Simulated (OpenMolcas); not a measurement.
# Run report: Co²⁺, multiconfigurational calculation

- system: Co²⁺, among 5 point charges of −2.5 e at 1.98 Å, square pyramid (C4v), axial distortion 1.19, whose field is part of the energies.
- method: state-averaged CASSCF, active space 7 electrons in the shell 3d, basis ANO-RCC-VDZP, DKH2 scalar Hamiltonian, spin-orbit coupling by RASSI with atomic mean-field integrals (OpenMolcas)

### Input file
```
&GATEWAY
Coord
1

Co 0.0 0.0 0.0
Basis=ANO-RCC-VDZP
Group=NoSym
NoMove
AngMom=0.0 0.0 0.0
AMFI
XField
5 Angstrom 0
1.980000 0.000000 0.000000 -2.500000
0.000000 1.980000 0.000000 -2.500000
-1.980000 0.000000 0.000000 -2.500000
0.000000 -1.980000 0.000000 -2.500000
0.000000 0.000000 2.356200 -2.500000
&SEWARD
&RASSCF
FileOrb=start.orb
Symmetry=1
Spin=4
nActEl=7 0 0
Inactive=9
Ras2=5
CIRoot=10 10 1
SDav=10
CIMx=300
Iter=120 100
PrWF=0.3
OrbListing=Nothing
MaxOrb=0
SupSym
1
10 10 11 12 13 14 23 24 25 26 27
>>> COPY $Project.JobIph JOB001
&RASSCF
FileOrb=start.orb
Symmetry=1
Spin=2
nActEl=7 0 0
Inactive=9
Ras2=5
CIRoot=40 40 1
SDav=40
CIMx=300
Iter=120 100
PrWF=0.3
OrbListing=Nothing
MaxOrb=0
SupSym
1
10 10 11 12 13 14 23 24 25 26 27
>>> COPY $Project.JobIph JOB002
&RASSI
NrOfJobIphs=2 10 40
1 2 3 4 5 6 7 8 9 10
1 2 3 4 5 6 7 8 9 10 11 12 13 14 15 16 17 18 19 20 21 22 23 24 25 26 27
28 29 30 31 32 33 34 35 36 37 38 39 40
IphNames
JOB001
JOB002
EJob
SpinOrbit
DIPRint=1.0
SOCoupling=1000.0
Subsets=2
Property=9
'ANGMOM' 1 'ANGMOM' 2 'ANGMOM' 3 'MLTPL  1' 1 'MLTPL  1' 2 'MLTPL  1' 3
'AMFI' 1 'AMFI' 2 'AMFI' 3
SOProperty=3
'ANGMOM' 1 'ANGMOM' 2 'ANGMOM' 3
```

The file start.orb holds starting orbitals from an earlier step. A driver script formed the levels outside the program, from RASSI's spin-orbit matrix and the active-space energies, averaged over the components of each term or state.

Run as:
```bash
OMP_NUM_THREADS=1 MOLCAS_MEM=1689 MOLCAS_PROJECT=a pymolcas a.inp > a.log  # once for each step of the input, in one work folder
```

### Output (extracts)
```
--- SEWARD ---
Basis set label: CO.ANO-RCC...5S4P2D1F.

      Electronic valence basis set:
      ------------------
      Associated Effective Charge  27.000000 au
      Associated Actual Charge     27.000000 au
      Nuclear Model: Point charge

      Shell  nPrim  nBasis  Cartesian Spherical Contaminant
         s      21       5        X
         p      15       4        X
         d      10       2                 X
         f       6       1                 X
                  Relativistic Douglas-Kroll-Hess integrals:
                    - DKH order of Hamiltonian: 2
                    - DKH order of Properties : 0
                  Atomic mean-field integrals
--- RASSCF ---
Wave function specifications:
      -----------------------------

      Number of closed shell electrons          18
      Number of electrons in active shells       7
      Max number of holes in RAS1 space          0
      Max nr of electrons in RAS3 space          0
      Number of inactive orbitals                9
      Number of active orbitals                  5
      Number of secondary orbitals              20
      Spin quantum number                      1.5
      State symmetry                             1
Orbital specifications:
      -----------------------

      Symmetry species                           1
                                                 a
      Frozen orbitals                            0
      Inactive orbitals                          9
      Active orbitals                            5
      RAS1 orbitals                              0
      RAS2 orbitals                              5
      RAS3 orbitals                              0
      Secondary orbitals                        20
      Deleted orbitals                           0
      Number of basis functions                 34
      Number of CSFs                            10
      Number of root(s) required                10
      Iter CI   SX   CI       RASSCF       Energy    max ROT     max BLB   max BLB  Level Ln srch  Step   QN
          iter iter root      energy       change     param      element    value   shift minimum  type update
 Nr of preliminary CI iterations:   1
      Total energies have been shifted. Add                -1000.00 au
        1   1    7    0  -397.40173009    0.00E+00  -1.15E-01*  14  27 1  3.11E-01*  0.00   0.00    SX    NO
        2   1    7    0  -397.42592985   -2.42E-02* -7.84E-02    9  22 1  2.30E-01*  0.00   0.00    SX    NO
        3   1    7    0  -397.42883550   -2.91E-03* -6.82E-02    7  20 1 -1.97E-01*  0.00   0.00    SX    NO
        4   1    7    0  -397.43570541   -6.87E-03* -6.52E-02    9  22 1  1.84E-01*  0.00   0.00    SX    NO
        5   1    7    0  -397.43682509   -1.12E-03*  2.81E-02    7  20 1 -1.74E-01*  0.00   0.51    LS   YES
        6   1    6    0  -397.46280685   -2.60E-02* -4.42E-03    7  20 1 -1.82E-02*  0.00   1.14    QN   YES
        7   1    5    0  -397.46320345   -3.97E-04* -3.37E-04    9  22 1  1.57E-03*  0.00   0.93    QN   YES
        8   1    4    0  -397.46320552   -2.07E-06* -2.44E-05   14  27 1  6.10E-05   0.00   1.00    QN   YES
        9   1    3    0  -397.46320552   -4.47E-09  -6.47E-06   14  27 1  1.30E-05   0.00   1.28    QN   YES
      Convergence after  9 iterations
       10   1    3    0  -397.46320552   -2.40E-10  -6.47E-06    9  22 1 -8.48E-07   0.00   1.28    QN   YES
      Natural orbitals and occupation numbers for root  1
      sym 1:   1.041723   1.958277   1.958277   1.000000   1.041723
      Natural orbitals and occupation numbers for root  2
      sym 1:   1.738923   1.261077   1.738923   1.261077   1.000000
      Natural orbitals and occupation numbers for root  3
      sym 1:   1.261077   1.738923   1.261077   1.738923   1.000000
::    RASSCF root number  1 Total energy:  -1397.52105845
::    RASSCF root number  2 Total energy:  -1397.50745469
::    RASSCF root number  3 Total energy:  -1397.50745469
::    RASSCF root number  4 Total energy:  -1397.48976966
::    RASSCF root number  5 Total energy:  -1397.48003863
::    RASSCF root number  6 Total energy:  -1397.48003863
::    RASSCF root number  7 Total energy:  -1397.46108816
::    RASSCF root number  8 Total energy:  -1397.41594956
::    RASSCF root number  9 Total energy:  -1397.41594956
::    RASSCF root number 10 Total energy:  -1397.35325320
--- RASSCF ---
Wave function specifications:
      -----------------------------

      Number of closed shell electrons          18
      Number of electrons in active shells       7
      Max number of holes in RAS1 space          0
      Max nr of electrons in RAS3 space          0
      Number of inactive orbitals                9
      Number of active orbitals                  5
      Number of secondary orbitals              20
      Spin quantum number                      0.5
      State symmetry                             1
Orbital specifications:
      -----------------------

      Symmetry species                           1
                                                 a
      Frozen orbitals                            0
      Inactive orbitals                          9
      Active orbitals                            5
      RAS1 orbitals                              0
      RAS2 orbitals                              5
      RAS3 orbitals                              0
      Secondary orbitals                        20
      Deleted orbitals                           0
      Number of basis functions                 34
      Number of CSFs                            40
      Number of root(s) required                40
      Iter CI   SX   CI       RASSCF       Energy    max ROT     max BLB   max BLB  Level Ln srch  Step   QN
          iter iter root      energy       change     param      element    value   shift minimum  type update
 Nr of preliminary CI iterations:   1
      Total energies have been shifted. Add                -1000.00 au
        1   1    4    0  -397.34199708    0.00E+00   6.94E-03   14  27 1 -1.71E-02*  0.00   0.00    SX    NO
        2   1    6    0  -397.34213288   -1.36E-04*  4.82E-03    7  22 1 -1.83E-02*  0.00   0.00    SX    NO
        3   1    6    0  -397.34213890   -6.03E-06* -4.97E-03    9  21 1  1.55E-02*  0.00   0.00    SX    NO
        4   1    6    0  -397.34213854    3.63E-07* -4.94E-03    7  22 1 -1.59E-02*  0.00   0.00    SX    NO
        5   1    6    0  -397.34214104   -2.50E-06* -2.43E-03    7  22 1  1.58E-02*  0.00   0.50    LS   YES
        6   1    5    0  -397.34235964   -2.19E-04* -3.46E-05    8  20 1  1.87E-04*  0.00   1.01    QN   YES
        7   1    3    0  -397.34235968   -3.56E-08*  8.53E-07    7  19 1  2.90E-06   0.00   1.01    QN   YES
        8   1    2    0  -397.34235968   -1.16E-11  -1.40E-07    7  22 1 -6.05E-07   0.00   1.17    QN   YES
      Convergence after  8 iterations
        9   1    2    0  -397.34235968   -3.18E-12  -1.40E-07    7  22 1  5.17E-08   0.00   1.17    QN   YES
      Natural orbitals and occupation numbers for root  1
      sym 1:   1.943351   1.032225   1.943351   1.882000   0.199073
      Natural orbitals and occupation numbers for root  2
      sym 1:   1.083029   1.058270   1.916968   1.916968   1.024765
      Natural orbitals and occupation numbers for root  3
      sym 1:   1.897988   0.200591   1.936139   1.032875   1.932407
::    RASSCF root number  1 Total energy:  -1397.44406550
::    RASSCF root number  2 Total energy:  -1397.43143936
::    RASSCF root number  3 Total energy:  -1397.42917635
::    RASSCF root number  4 Total energy:  -1397.42917635
::    RASSCF root number  5 Total energy:  -1397.41918859
::    RASSCF root number  6 Total energy:  -1397.41528077
::    RASSCF root number  7 Total energy:  -1397.41528077
::    RASSCF root number  8 Total energy:  -1397.41212547
::    RASSCF root number  9 Total energy:  -1397.40367959
::    RASSCF root number 10 Total energy:  -1397.40213161
::    RASSCF root number 11 Total energy:  -1397.40213161
::    RASSCF root number 12 Total energy:  -1397.39963947
::    RASSCF root number 13 Total energy:  -1397.39126767
::    RASSCF root number 14 Total energy:  -1397.39126767
::    RASSCF root number 15 Total energy:  -1397.38283836
::    RASSCF root number 16 Total energy:  -1397.38149460
::    RASSCF root number 17 Total energy:  -1397.37792574
::    RASSCF root number 18 Total energy:  -1397.37510846
::    RASSCF root number 19 Total energy:  -1397.37510846
::    RASSCF root number 20 Total energy:  -1397.36661920
::    RASSCF root number 21 Total energy:  -1397.36225625
::    RASSCF root number 22 Total energy:  -1397.35886735
::    RASSCF root number 23 Total energy:  -1397.35749499
::    RASSCF root number 24 Total energy:  -1397.35666111
::    RASSCF root number 25 Total energy:  -1397.35666111
::    RASSCF root number 26 Total energy:  -1397.35312718
::    RASSCF root number 27 Total energy:  -1397.35312718
::    RASSCF root number 28 Total energy:  -1397.34924041
::    RASSCF root number 29 Total energy:  -1397.29991798
::    RASSCF root number 30 Total energy:  -1397.29991798
--- RASSI ---
SPIN-FREE ENERGIES:
  (Shifted by EMIN (a.u.) =      -1397.5210584522)

 SF State       Relative EMIN(au)   Rel lowest level(eV)    D:o, cm**(-1)      L_eff

     1             0.0000000000        0.0000000000              0.0000         2.9
     2             0.0136037600        0.3701771669           2985.6802         2.9
     3             0.0136037600        0.3701771669           2985.6802         2.9
     4             0.0312887876        0.8514112855           6867.0951         3.0
     5             0.0410198173        1.1162060916           9002.8093         2.9
     6             0.0410198173        1.1162060916           9002.8093         2.9
     7             0.0599702938        1.6318748269          13161.9581         3.0
    11             0.0769929480        2.0950848458          16897.9989         4.1
    12             0.0896190908        2.4386596959          19669.1169         4.3
    13             0.0918821002        2.5002393166          20165.7901         4.0
    14             0.0918821002        2.5002393166          20165.7901         4.0
    15             0.1018698650        2.7720202442          22357.8511         3.9
     8             0.1051088898        2.8601585991          23068.7348         1.3
     9             0.1051088898        2.8601585991          23068.7348         1.3
    16             0.1057776857        2.8783574611          23215.5186         4.5
    17             0.1057776857        2.8783574611          23215.5186         4.5
    18             0.1089329823        2.9642174564          23908.0261         3.8
    19             0.1173788638        3.1940416007          25761.6829         3.9
    20             0.1189268472        3.2361643735          26101.4259         3.8
    21             0.1189268472        3.2361643735          26101.4259         3.8
    22             0.1214189840        3.3039788711          26648.3868         2.0
    23             0.1297907829        3.5317871260          28485.7842         3.2
    24             0.1297907829        3.5317871260          28485.7842         3.2
    25             0.1382200907        3.7611602744          30335.8034         4.7
    26             0.1395638504        3.7977258402          30630.7246         4.1
    27             0.1431327154        3.8948396029          31413.9999         4.5
    28             0.1459499926        3.9715016204          32032.3208         4.7
    29             0.1459499926        3.9715016204          32032.3208         4.7
    30             0.1544392529        4.2025061630          33895.4981         2.4
    31             0.1588022028        4.3212280763          34853.0549         3.5
    32             0.1621911051        4.4134448058          35596.8330         4.8
    33             0.1635634615        4.4507885269          35898.0304         2.9
    34             0.1643973459        4.4734796784          36081.0469         4.7
    35             0.1643973459        4.4734796784          36081.0469         4.7
    10             0.1678052569        4.5662136589          36828.9969         1.2
    36             0.1679312674        4.5696425806          36856.6530         1.8
    37             0.1679312674        4.5696425806          36856.6530         1.8
    38             0.1718180401        4.6754070539          37709.7010         4.4
    39             0.2211404738        6.0175388484          48534.7240         3.0
    40             0.2211404738        6.0175388484          48534.7240         3.0
Eigenvalues of complex Hamiltonian:
   -----------------------------------
  (Shifted by EMIN (a.u.) =      -1397.5210584522)

 SO State       Relative EMIN(au)   Rel lowest level(eV)    D:o, cm**(-1)     J-value

     1            -0.0009926512        0.0000000000              0.0000         3.8
     2            -0.0009926512        0.0000000000              0.0000         3.8
     3            -0.0004733228        0.0141316455            113.9794         3.4
     4            -0.0004733228        0.0141316455            113.9794         3.4
     5             0.0123676661        0.3635527523           2932.2507         3.1
     6             0.0123676661        0.3635527523           2932.2507         3.1
     7             0.0132939348        0.3887578100           3135.5432         3.1
     8             0.0132939348        0.3887578100           3135.5432         3.1
     9             0.0138018130        0.4025778774           3247.0096         3.1
    10             0.0138018130        0.4025778774           3247.0096         3.1
    11             0.0147016815        0.4270645484           3444.5079         2.5
    12             0.0147016815        0.4270645484           3444.5079         2.5
    13             0.0309526117        0.8692748856           7011.1748         2.6
    14             0.0309526117        0.8692748856           7011.1748         2.6
    15             0.0313987968        0.8814162020           7109.1011         2.7
    16             0.0313987968        0.8814162020           7109.1011         2.7
    17             0.0376889334        1.0525795389           8489.6265         1.8
    18             0.0376889334        1.0525795389           8489.6265         1.8
    19             0.0398129698        1.1103775140           8955.7986         2.2
    20             0.0398129698        1.1103775140           8955.7986         2.2
    21             0.0418787503        1.1665902633           9409.1850         2.2
    22             0.0418787503        1.1665902633           9409.1850         2.2
    23             0.0440321091        1.2251861411           9881.7927         1.8
    24             0.0440321091        1.2251861411           9881.7927         1.8
    25             0.0601593958        1.6640319688          13421.3230         2.7
    26             0.0601593958        1.6640319688          13421.3230         2.7
    27             0.0601667340        1.6642316529          13422.9335         2.5
    28             0.0601667340        1.6642316529          13422.9335         2.5
    29             0.0765503532        2.1100526414          17018.7223         2.8
    30             0.0765503532        2.1100526414          17018.7223         2.8
    31             0.0891262226        2.4522594808          19778.8066         2.4
    32             0.0891262226        2.4522594808          19778.8066         2.4
    33             0.0904858545        2.4892569494          20077.2113         2.8
    34             0.0904858545        2.4892569494          20077.2113         2.8
    35             0.0934756163        2.5706125132          20733.3882         2.6
    36             0.0934756163        2.5706125132          20733.3882         2.6
    37             0.1016031061        2.7917727790          22517.1660         3.3
    38             0.1016031061        2.7917727790          22517.1660         3.3
    39             0.1038531898        2.8530006759          23011.0023         1.5
    40             0.1038531898        2.8530006759          23011.0023         1.5
    41             0.1044169589        2.8683416134          23134.7353         2.0
Weights of the five most important spin-orbit-free states for each spin-orbit state.

 SO State  Total energy (au)           Spin-free states, spin, and weights
 -------------------------------------------------------------------------------------------------------
    1        -0.000993       1 1.5  0.9481    2 1.5  0.0249    3 1.5  0.0249   11 0.5  0.0006   19 0.5  0.0006
    2        -0.000993       1 1.5  0.9481    2 1.5  0.0249    3 1.5  0.0249   11 0.5  0.0006   19 0.5  0.0006
    3        -0.000473       1 1.5  0.9712    3 1.5  0.0138    2 1.5  0.0138   21 0.5  0.0003   20 0.5  0.0003
    4        -0.000473       1 1.5  0.9712    2 1.5  0.0138    3 1.5  0.0138   21 0.5  0.0003   20 0.5  0.0003
    5         0.012368       2 1.5  0.4910    3 1.5  0.4910    4 1.5  0.0134    1 1.5  0.0011    6 1.5  0.0008
    6         0.012368       2 1.5  0.4910    3 1.5  0.4910    4 1.5  0.0134    1 1.5  0.0011    6 1.5  0.0008
    7         0.013294       3 1.5  0.4810    2 1.5  0.4810    1 1.5  0.0268    4 1.5  0.0082    7 1.5  0.0010
    8         0.013294       2 1.5  0.4810    3 1.5  0.4810    1 1.5  0.0268    4 1.5  0.0082    7 1.5  0.0010
    9         0.013802       3 1.5  0.4899    2 1.5  0.4899    1 1.5  0.0096    4 1.5  0.0082    6 1.5  0.0005
   10         0.013802       2 1.5  0.4899    3 1.5  0.4899    1 1.5  0.0096    4 1.5  0.0082    6 1.5  0.0005
   11         0.014702       3 1.5  0.4765    2 1.5  0.4765    1 1.5  0.0395    5 1.5  0.0020    6 1.5  0.0020
   12         0.014702       2 1.5  0.4765    3 1.5  0.4765    1 1.5  0.0395    5 1.5  0.0020    6 1.5  0.0020
```

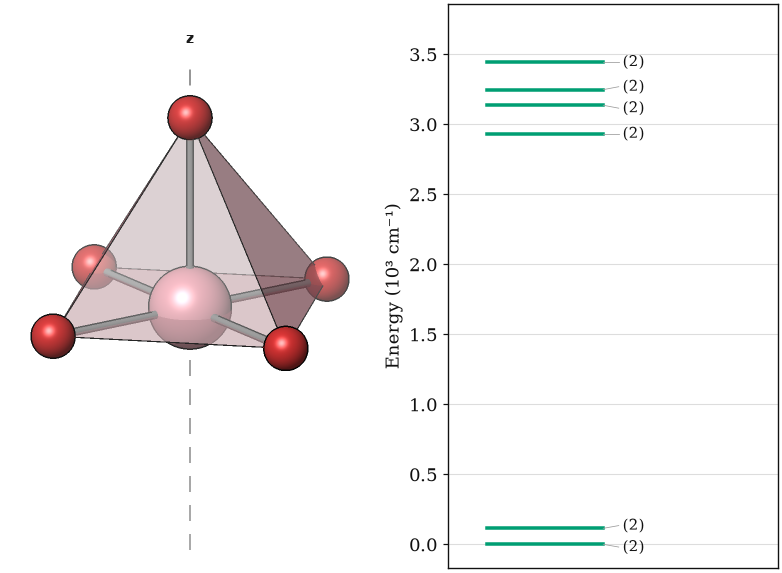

*Co²⁺ (3d⁷) among 5 point charges of −2.5 e at 1.98 Å, arranged as: square pyramid (C4v), axial distortion 1.19, with its levels. Labels give the representation in O, Td, D4 or D3 as the site allows (double group for half-integer spin) where it could be assigned and, in brackets, the degeneracy; spin-free states, where drawn, share the zero of the spin-orbit levels.*

The ground level is a Kramers doublet, 100 % from states of spin multiplicity 4. Its principal g values are 1.98, 5.09 and 5.09, easy-plane. The next level lies at 114 cm⁻¹.

### Results in brief

- outcome: converged
- energy of the lowest spin-free term: −1397.52106 hartree
- energy of the lowest spin-orbit level: −1397.52205 hartree
- largest spread among components of a term: 0.0 cm⁻¹
- hardware: 1 thread of Intel Xeon (Sapphire Rapids), 64 GiB of memory available, shared host
- wall time: 11 s

### Notes

Without dynamic correlation the splittings between terms come out too large, often by 20 to 50 %. Caveats: point charges lack covalency, field too small at true ligand charges; small active space favours high spin, ground spin may be wrong.
